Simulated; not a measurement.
# Structure of ZnP₄O₁₁

ZnP₄O₁₁ in the monoclinic space group P2₁/c, a = 5.360 Å, b = 22.399 Å, c = 7.468 Å and β = 110.5°. This is the relaxed structure, by PBEsol.

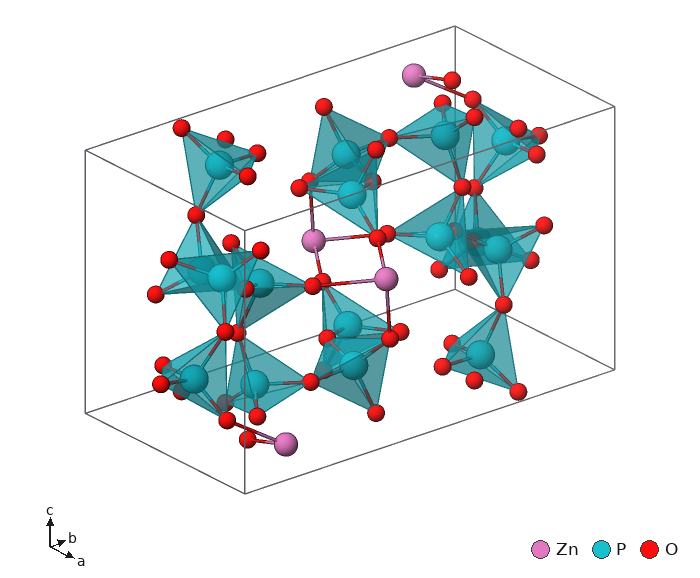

The P atoms sit inside the shaded polyhedra. The frame is the conventional cell. Atoms beyond the cell are drawn where they complete the neighbours of those inside.

Around each Zn lie six O, at the corners of an octahedron, 2.03–2.12 Å away. Each P has four O neighbours, 1.47–1.64 Å away, at the corners of a distorted tetrahedron. No two ZnO₆ octahedra have an atom in common. The PO₄ tetrahedra share corners with one another. The bonds link all atoms into one three-dimensional net.

With 4 formula units in a cell of 839.9 Å³ the density is 2.89 g/cm³. The structure is taken as given: this run doesn't tell whether it is the form that the compound takes at room conditions.

Cost of the run (cell relaxation, PBEsol, ZnP4O11, 64 atoms, k-mesh 6×2×4, cutoff 420 eV): 18 min of wall time on 4 threads of Intel Xeon 6975P-C (Granite Rapids), shared host.
